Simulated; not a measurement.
## Run report: Ag8O, geometry relaxation (part 1 of 4)

The run: geometry relaxation of Ag8O (slab, 18 atoms in the cell). Method and program: DFT PBE+D3(BJ), scalar-relativistic, plane waves, PAW, no spin polarisation.

The structure derives from an entry of the Crystallography Open Database. The input holds or restrains some coordinates. Forces given for the steps count only the free coordinates. Figures and captions count atoms from 1; the log counts them from 0 in places.

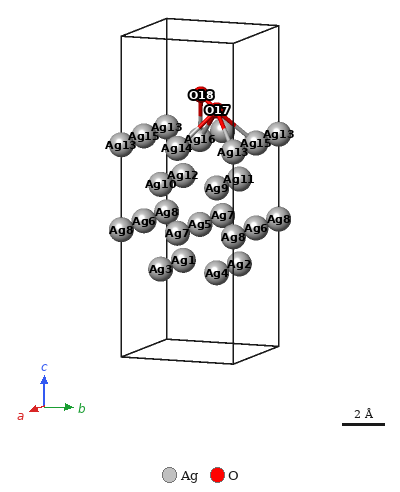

The input geometry (ball-and-stick view of the cell of the calculation, with the vacuum cut short, seen slightly off an axis; bonded neighbours outside the cell are drawn too; atoms are numbered from 1 in the order of the input). An atom can appear more than once, as a periodic image.

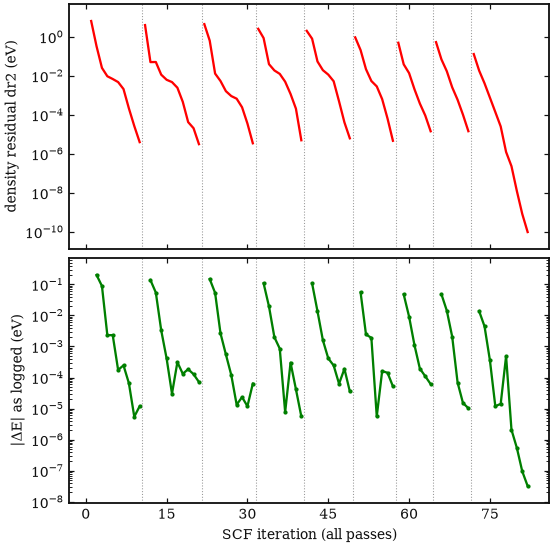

Convergence of the self-consistent field: density residual dr2 and size of the energy change against the SCF iteration. The dotted lines part the SCF passes of the relaxation: geometry steps, rejected trials and re-solves on a re-selected basis. The 9 passes take 7 to 11 iterations each, 82 in all.

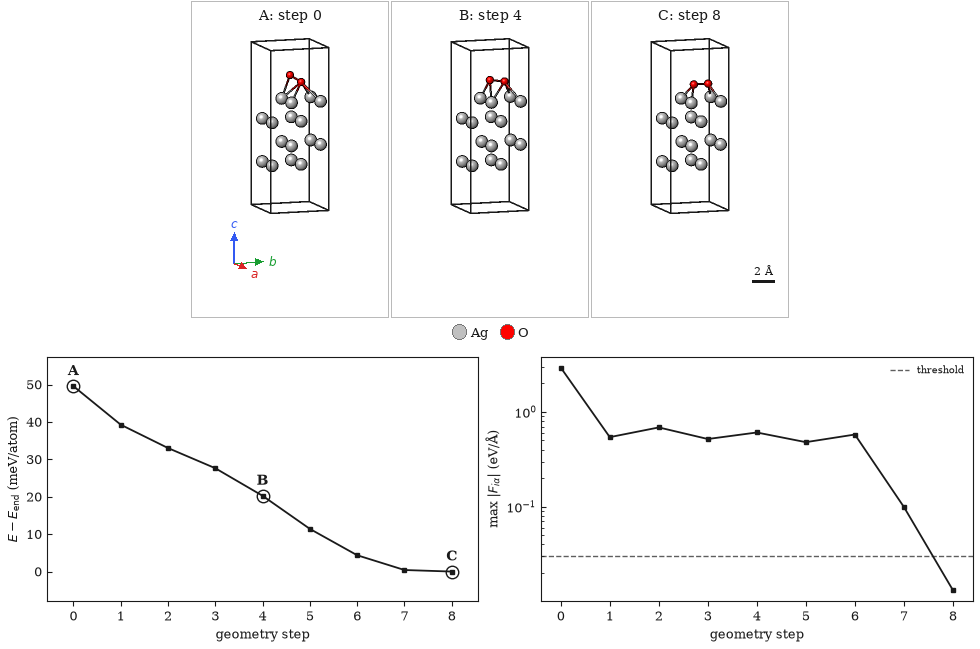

Frames of the restrained relaxation (ball-and-stick view of the cell of the calculation, with the vacuum cut short (origin shifted), seen slightly off an axis) above the curves, on which the letters mark them (the first geometry is step 0 here and step 1 in the log).

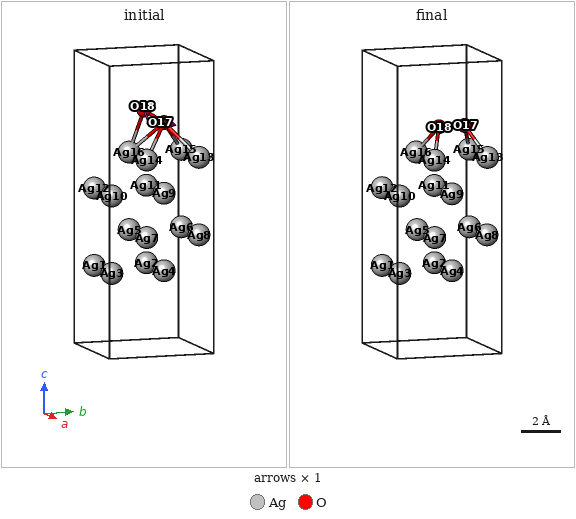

Before (left) and after (right) the restrained relaxation, at one scale (ball-and-stick view of the cell of the calculation, with the vacuum cut short (origin shifted), seen slightly off an axis). The pink arrows give the displacements, at true length. Over 8 geometry steps the energy falls by 49.6 meV per atom. Largest force component: 2.9 eV/Å at the start, 0.013 eV/Å at the end. O18 moves most: 0.96 Å. Largest moves by element: O 0.96 Å, Ag 0.06 Å. The lattice vectors keep their values. Distances before and after: Ag14–O18 3.018 → 2.251 Å, Ag13–O17 2.653 → 2.253 Å, Ag14–O17 2.653 → 3.033 Å, Ag16–O18 2.614 → 2.249 Å. New bonds form: Ag14–O18 (3.02 → 2.25 Å). Among the angles that change: Ag13–O17–O18 159.8° → 109.8°, Ag16–O18–O17 78.2° → 109.5°, Ag13–O17–Ag15 65.8° → 82.8°. (Atoms are counted from 1 in the order of the input.)

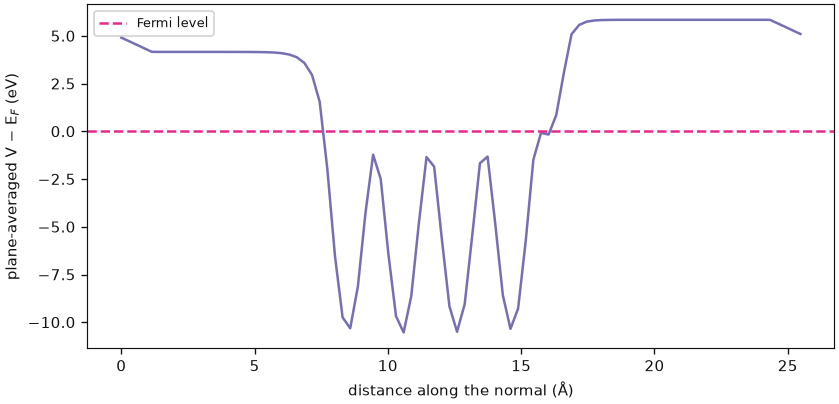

Plane average of the electrostatic potential energy of an electron across the cell, from the Fermi level. The vacuum level lies 5.84 eV above the Fermi level on the upper side and 4.16 eV on the lower.

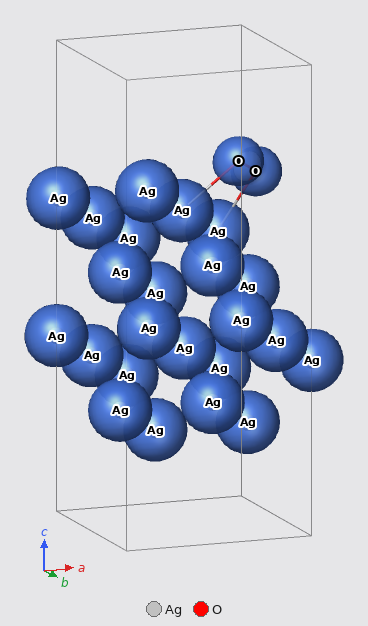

Isosurface of the valence pseudo-density at 1 e/Å³ (blue), seen at an oblique angle. Sticks mark near contacts. At this value the density breaks into separate islands; it holds about 80 % of the electrons treated as valence (semicore included). It is pinched off along the Ag–O (2.25 Å) contacts. On the grid the lowest density along these lines, outside the cores, is 2.1 e/Å³ (O–O, 1.42 Å) and 0.45 e/Å³ (Ag–O, 2.25 Å). The fields are those of the smooth PAW valence density.

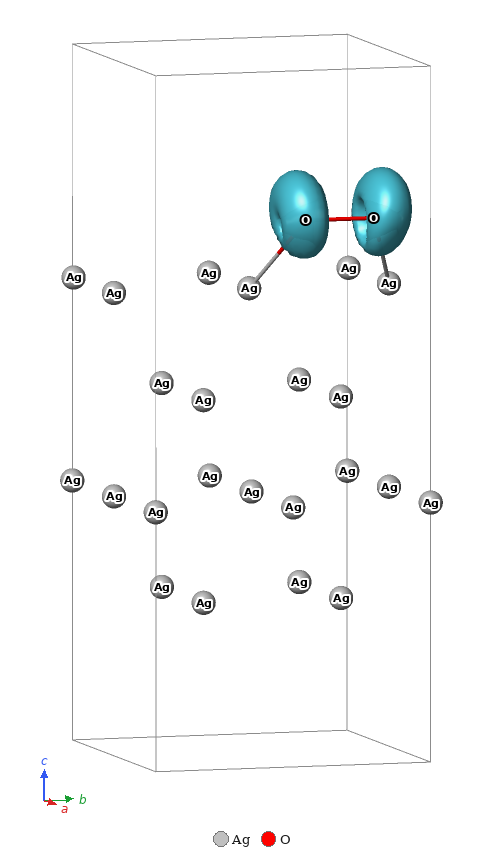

Isosurface of the electron localisation function at 0.75 (cyan), seen slightly off an axis. Only the valence region is drawn (cores and ρ < 0.01 e/Å³ removed). Sticks mark near contacts. Ag–O (2.25 Å): the ELF peaks at about 0.85 in the valence shell of O, 0.6 Å from its nucleus, and drops to about 0.10 between the two atoms (no shared pair; the contact is polar).

The input that produced these results follows, with the program's output.

The input
```yaml
crystal:
  lattice:
    - [5.7606259194, 0.0, 0.0]
    - [0.0, 5.7606259194, 0.0]
    - [0.0, 0.0, 25.7600664772]
  atoms:
    - { symbol: Ag, position: [0.25, 0.25, 0.3299680926] }
    - { symbol: Ag, position: [0.25, 0.75, 0.3299680926] }
    - { symbol: Ag, position: [0.75, 0.25, 0.3299680926] }
    - { symbol: Ag, position: [0.75, 0.75, 0.3299680926] }
    - { symbol: Ag, position: [0.5, 0.5, 0.4090318957] }
    - { symbol: Ag, position: [0.5, 0.0, 0.4090318957] }
    - { symbol: Ag, position: [0.0, 0.5, 0.4090318957] }
    - { symbol: Ag, position: [0.0, 0.0, 0.4090318957] }
    - { symbol: Ag, position: [0.75, 0.75, 0.4889804879] }
    - { symbol: Ag, position: [0.75, 0.25, 0.4889804879] }
    - { symbol: Ag, position: [0.25, 0.75, 0.4889804879] }
    - { symbol: Ag, position: [0.25, 0.25, 0.4889804879] }
    - { symbol: Ag, position: [0.0, 0.0, 0.5681870806] }
    - { symbol: Ag, position: [0.0, 0.5, 0.5681870806] }
    - { symbol: Ag, position: [0.5, 0.0, 0.5681870806] }
    - { symbol: Ag, position: [0.5, 0.5, 0.5681870806] }
    - { symbol: O, position: [0.75, 0.75, 0.6341806991] }
    - { symbol: O, position: [0.681344358, 0.581152632, 0.6594135532] }
basis:
  ecutwfc: 420
kpoints:
  mp_grid: { grid: [5, 5, 1] }
hamiltonian:
  xc: pbe
  dispersion: d3bj
scf:
  occupations: { method: gaussian, width: 0.1 }
output:
  forces: true
  eigenvalues: true
  write_density: true
  write_potential: true
  elf: true
  volumetric_format: npy
relax:
  adjacent_minimum: "off"
  f_tol: 0.03
  max_steps: 70
  constraints: [{ sites: [0, 1, 2, 3, 4, 5, 6, 7] }]
efield:
  axis: 3
  dipole_correction: true
```

Run as:
```bash
dft run input.yaml --threads 8 --pin off --max-ram 22528MiB --backend cpu --events-out ev --progress --plain --runs-dir out
```

Output
```
Engine: dft, x86_64-unknown-linux-gnu
Pseudopotentials: kind: paw
Pseudopotential: Ag, paw, valence charge 19, recommended cutoff 420 eV (normal), Ag.paw
Pseudopotential: O, paw, valence charge 6, recommended cutoff 420 eV (normal), O.paw
Functional definition: PBE
  parameter kappa = 0.804
  parameter beta = 0.06672455060314922
  exchange = pbe_x(kappa = kappa, mu = beta*pi^2/3)
  correlation = pbe_c(beta = beta)
Crystal: 18 atoms, lattice volume = 854.843 Å³
Basis set: ecut = 420 eV, 16787 PW (Γ), exchange–correlation on 80×80×360 points (8 copies of the dense FFT grid, shifted against one another)
Bands: 190, of which v1, the nominal top of the filled ones, is band 158 counted from 1 (157 counted from 0)
Symmetry: 1 space group operations
Space group: P1 (ITA 1), of the structure as read, at distance tolerance 9.5e-5 Å
k-points: 13 of 25 (time reversal used)
Non-local potential: Ag, projectors of the file, l = 0: 3, l = 1: 2, l = 2: 2, l = 3: 1
Non-local potential: O, projectors of the file, l = 0: 2, l = 1: 2, l = 2: 1
PAW form: soft (Blöchl's): semilocal exchange-correlation on the pseudo side does not see the compensation charge
PAW one-centre angular grid: Ag, 590 points (default); XC on 64 Gauss nodes
PAW one-centre angular grid: O, 110 points (default); XC on 64 Gauss nodes
Initial density: superposition of atomic densities (neutral atoms: chi_scale 0, normalization atom), corrected by the library's trained network
Initial wavefunctions: pseudopotential atomic-orbital guess
Functional: x = pbe(κ = 0.804, μ = 0.2195149727645171), c = pbe(β = 0.06672455060314922)
SCF iter   1: F=—  HF=-122581.847524 eV  |F-HF|=—  |Δ(HF+E_count)|=         —  Δρ=1.48e-2  dr2=6.44e0  ethr=1.77e-3  p=-0.208 e·Å  D=-4.40e-2 V/Å  ΔV_dip=1.13 eV  dr2_dipole=1.78e0  V_vac-E_F(+/−)=5.52/4.38 eV  ⟨swp⟩=6.6  Hψ=10024  notcnv=0  defer=144
efield: sawtooth ramp at fractional position 0.9447 (placed from the atoms, in the widest stretch of the axis that holds none; the zero of the levels goes with the place), width 0.1000; the density the first Hamiltonian is built on has a dipole p = -0.208 e·Å; the dipole correction subtracts the counter field D = -4.40e-2 V/Å, which shifts the + side's vacuum level by +1.13 eV against the − side's; the planar-averaged density in the ramp window peaks in size at 6.6e-6 e/Å³
preconditioner: auto → LDOS  [metal: Δε(μ)=0.013 eV  Ē_g=9.363 eV  σ=0.100 eV  W_gap=0.07  n_scr=174 (ndim 8)  ℏωp=17.4 eV  f_vac=0.614  D(μ)=9.80/eV (n_scr^D=38)  β→1.0]
SCF iter   2: F=—  HF=-122581.647735 eV  |F-HF|=—  |Δ(HF+E_count)|=   2.00e-1  Δρ=4.97e-3  dr2=3.24e-1  ethr=1.77e-3  p=-0.247 e·Å  D=-5.23e-2 V/Å  ΔV_dip=1.35 eV  dr2_dipole=7.42e-2  V_vac-E_F(+/−)=5.53/4.18 eV  ⟨swp⟩=2.0  Hψ=2921  notcnv=0  defer=279
SCF iter   3: F=—  HF=-122581.736131 eV  |F-HF|=—  |Δ(HF+E_count)|=   8.84e-2  Δρ=2.70e-3  dr2=2.54e-2  ethr=1.03e-4  p=-0.237 e·Å  D=-5.02e-2 V/Å  ΔV_dip=1.29 eV  dr2_dipole=8.63e-5  V_vac-E_F(+/−)=5.53/4.24 eV  ⟨swp⟩=2.0  Hψ=3262  notcnv=0  defer=302
SCF iter   4: F=—  HF=-122581.733825 eV  |F-HF|=—  |Δ(HF+E_count)|=   2.31e-3  Δρ=1.19e-3  dr2=9.46e-3  ethr=8.05e-6  p=-0.239 e·Å  D=-5.05e-2 V/Å  ΔV_dip=1.30 eV  dr2_dipole=5.73e-5  V_vac-E_F(+/−)=5.53/4.23 eV  ⟨swp⟩=2.0  Hψ=3381  notcnv=0  defer=302
SCF iter   5: F=—  HF=-122581.736134 eV  |F-HF|=—  |Δ(HF+E_count)|=   2.31e-3  Δρ=8.38e-4  dr2=6.84e-3  ethr=2.99e-6  p=-0.238 e·Å  D=-5.05e-2 V/Å  ΔV_dip=1.30 eV  dr2_dipole=1.90e-5  V_vac-E_F(+/−)=5.52/4.22 eV  ⟨swp⟩=1.6  Hψ=2711  notcnv=0  defer=292
SCF iter   6: F=—  HF=-122581.736310 eV  |F-HF|=—  |Δ(HF+E_count)|=   1.76e-4  Δρ=7.08e-4  dr2=4.76e-3  ethr=2.17e-6  p=-0.238 e·Å  D=-5.04e-2 V/Å  ΔV_dip=1.30 eV  dr2_dipole=1.57e-6  V_vac-E_F(+/−)=5.52/4.22 eV  ⟨swp⟩=2.0  Hψ=2263  notcnv=0  defer=292
SCF iter   7: F=—  HF=-122581.736065 eV  |F-HF|=—  |Δ(HF+E_count)|=   2.46e-4  Δρ=4.60e-4  dr2=2.09e-3  ethr=1.51e-6  p=-0.238 e·Å  D=-5.05e-2 V/Å  ΔV_dip=1.30 eV  dr2_dipole=1.74e-5  V_vac-E_F(+/−)=5.52/4.22 eV  ⟨swp⟩=2.0  Hψ=3416  notcnv=0  defer=284
SCF iter   8: F=—  HF=-122581.735999 eV  |F-HF|=—  |Δ(HF+E_count)|=   6.57e-5  Δρ=1.54e-4  dr2=2.13e-4  ethr=6.62e-7  p=-0.239 e·Å  D=-5.06e-2 V/Å  ΔV_dip=1.30 eV  dr2_dipole=2.17e-7  V_vac-E_F(+/−)=5.53/4.23 eV  ⟨swp⟩=2.0  Hψ=3386  notcnv=0  defer=284
SCF iter   9: F=—  HF=-122581.736004 eV  |F-HF|=—  |Δ(HF+E_count)|=   5.47e-6  Δρ=5.42e-5  dr2=2.66e-5  ethr=6.75e-8  p=-0.239 e·Å  D=-5.07e-2 V/Å  ΔV_dip=1.31 eV  dr2_dipole=1.97e-6  V_vac-E_F(+/−)=5.53/4.23 eV  ⟨swp⟩=2.0  Hψ=3386  notcnv=0  defer=284
SCF iter  10: F=-122581.736014 eV  HF=-122581.735992 eV  |F-HF|=2.19e-5  |Δ(HF+E_count)|=   1.19e-5  Δρ=2.46e-5  dr2=3.96e-6  ethr=7.12e-9  p=-0.240 e·Å  D=-5.08e-2 V/Å  ΔV_dip=1.31 eV  dr2_dipole=2.83e-7  V_vac-E_F(+/−)=5.53/4.23 eV  ⟨swp⟩=27.2  Hψ=27889  notcnv=0
SCF 1 converged in 10 iterations: F = -122581.736014 eV  dr2 = 3.96e-6
  greatest PAW one-centre occupation: 1.000 electrons in one spin orbital (limit 2), on the Ag atom at site 9 (counted from 0), in its partial waves of l = 0
relax step   1: F+E_penalty+E_count = -122581.73601431 eV  Δ(F+E_penalty+E_count) = +0.000e0 eV  max|allowed force component| = 2.936e0 eV/Å  Δτ_max = 0.0000 Å  (10 SCF iters, dr2 threshold 2.25e-5 eV, accepted)
Initial density: handed on by an earlier stage of this run
Initial wavefunctions: those handed on with the density
iter 1 solved again at ethr=1.20e-3 eV; its pass at ethr=3.10e-3 eV (dr2=3.80e0 eV) is discarded
SCF iter   1: F=—  HF=-122582.007702 eV  |F-HF|=—  |Δ(HF+E_count)|=         —  Δρ=1.29e-2  dr2=3.98e0  ethr=1.20e-3  p=-0.240 e·Å  D=-5.08e-2 V/Å  ΔV_dip=1.31 eV  dr2_dipole=1.16e0  V_vac-E_F(+/−)=5.64/4.34 eV  ⟨swp⟩=1.0  Hψ=8459  notcnv=0  defer=297
efield: sawtooth ramp at fractional position 0.9447 (handed on by an earlier solve), width 0.1000; the density the first Hamiltonian is built on has a dipole p = -0.240 e·Å; the dipole correction subtracts the counter field D = -5.08e-2 V/Å, which shifts the + side's vacuum level by +1.31 eV against the − side's; the planar-averaged density in the ramp window peaks in size at 9.5e-7 e/Å³
preconditioner: auto → LDOS  [metal: Δε(μ)=0.008 eV  Ē_g=9.305 eV  σ=0.100 eV  W_gap=0.04  n_scr=174 (ndim 8)  ℏωp=17.4 eV  f_vac=0.615  D(μ)=10.94/eV (n_scr^D=48)  β→1.0]
SCF iter   2: F=—  HF=-122581.871003 eV  |F-HF|=—  |Δ(HF+E_count)|=   1.37e-1  Δρ=3.39e-3  dr2=5.03e-2  ethr=1.20e-3  p=-0.296 e·Å  D=-6.26e-2 V/Å  ΔV_dip=1.61 eV  dr2_dipole=4.39e-3  V_vac-E_F(+/−)=5.84/4.23 eV  ⟨swp⟩=2.0  Hψ=3476  notcnv=0  defer=297
SCF iter   3: F=—  HF=-122581.925269 eV  |F-HF|=—  |Δ(HF+E_count)|=   5.43e-2  Δρ=3.19e-3  dr2=5.09e-2  ethr=1.59e-5  p=-0.288 e·Å  D=-6.09e-2 V/Å  ΔV_dip=1.57 eV  dr2_dipole=5.65e-3  V_vac-E_F(+/−)=5.82/4.25 eV  ⟨swp⟩=2.6  Hψ=4361  notcnv=0  defer=297
SCF iter   4: F=—  HF=-122581.921975 eV  |F-HF|=—  |Δ(HF+E_count)|=   3.29e-3  Δρ=1.53e-3  dr2=1.14e-2  ethr=1.59e-5  p=-0.293 e·Å  D=-6.20e-2 V/Å  ΔV_dip=1.60 eV  dr2_dipole=4.04e-4  V_vac-E_F(+/−)=5.83/4.23 eV  ⟨swp⟩=2.0  Hψ=3416  notcnv=0  defer=297
SCF iter   5: F=—  HF=-122581.921564 eV  |F-HF|=—  |Δ(HF+E_count)|=   4.11e-4  Δρ=8.03e-4  dr2=6.25e-3  ethr=3.60e-6  p=-0.292 e·Å  D=-6.19e-2 V/Å  ΔV_dip=1.59 eV  dr2_dipole=3.32e-6  V_vac-E_F(+/−)=5.83/4.24 eV  ⟨swp⟩=2.0  Hψ=2756  notcnv=0  defer=297
SCF iter   6: F=—  HF=-122581.921534 eV  |F-HF|=—  |Δ(HF+E_count)|=   3.01e-5  Δρ=7.19e-4  dr2=4.75e-3  ethr=1.98e-6  p=-0.293 e·Å  D=-6.20e-2 V/Å  ΔV_dip=1.60 eV  dr2_dipole=2.79e-5  V_vac-E_F(+/−)=5.83/4.23 eV  ⟨swp⟩=1.2  Hψ=2173  notcnv=0  defer=297
SCF iter   7: F=—  HF=-122581.921221 eV  |F-HF|=—  |Δ(HF+E_count)|=   3.12e-4  Δρ=5.17e-4  dr2=2.45e-3  ethr=1.50e-6  p=-0.294 e·Å  D=-6.21e-2 V/Å  ΔV_dip=1.60 eV  dr2_dipole=1.15e-4  V_vac-E_F(+/−)=5.84/4.23 eV  ⟨swp⟩=2.0  Hψ=3372  notcnv=0  defer=297
SCF iter   8: F=—  HF=-122581.921353 eV  |F-HF|=—  |Δ(HF+E_count)|=   1.32e-4  Δρ=3.23e-4  dr2=4.63e-4  ethr=7.76e-7  p=-0.293 e·Å  D=-6.20e-2 V/Å  ΔV_dip=1.60 eV  dr2_dipole=1.88e-7  V_vac-E_F(+/−)=5.83/4.24 eV  ⟨swp⟩=2.0  Hψ=3398  notcnv=0  defer=297
SCF iter   9: F=—  HF=-122581.921168 eV  |F-HF|=—  |Δ(HF+E_count)|=   1.85e-4  Δρ=8.21e-5  dr2=4.21e-5  ethr=1.46e-7  p=-0.293 e·Å  D=-6.19e-2 V/Å  ΔV_dip=1.60 eV  dr2_dipole=1.34e-6  V_vac-E_F(+/−)=5.83/4.23 eV  ⟨swp⟩=2.0  Hψ=3398  notcnv=0  defer=297
SCF iter  10: F=—  HF=-122581.921296 eV  |F-HF|=—  |Δ(HF+E_count)|=   1.28e-4  Δρ=4.51e-5  dr2=2.05e-5  ethr=1.33e-8  p=-0.292 e·Å  D=-6.19e-2 V/Å  ΔV_dip=1.59 eV  dr2_dipole=2.36e-6  V_vac-E_F(+/−)=5.83/4.23 eV  ⟨swp⟩=29.5  Hψ=23408  notcnv=0
SCF iter  11: F=-122581.921371 eV  HF=-122581.921368 eV  |F-HF|=3.50e-6  |Δ(HF+E_count)|=   7.17e-5  Δρ=1.87e-5  dr2=3.12e-6  ethr=6.50e-9  p=-0.292 e·Å  D=-6.18e-2 V/Å  ΔV_dip=1.59 eV  dr2_dipole=1.46e-7  V_vac-E_F(+/−)=5.83/4.23 eV  ⟨swp⟩=17.3  Hψ=21566  notcnv=0
SCF 2 converged in 11 iterations: F = -122581.921371 eV  dr2 = 3.12e-6
relax step   2: F+E_penalty+E_count = -122581.92137146 eV  Δ(F+E_penalty+E_count) = -1.854e-1 eV  max|allowed force component| = 5.425e-1 eV/Å  Δτ_max = 0.1918 Å  (11 SCF iters, dr2 threshold 1.00e-4 eV, accepted)
[... from here on the SCF iterations and repeated set-up lines of each step are left out, up to the last step ...]
SCF 3 converged in 10 iterations: F = -122582.033704 eV  dr2 = 3.46e-6
```

Cost: the PBE+D3(BJ) relaxation behind this (18 atoms in its input) took 5.1 min of wall time on 8 threads of Intel Xeon Platinum 8488C (Sapphire Rapids), with a peak memory of 6 GiB. The host was shared with other jobs. The program was a development build.
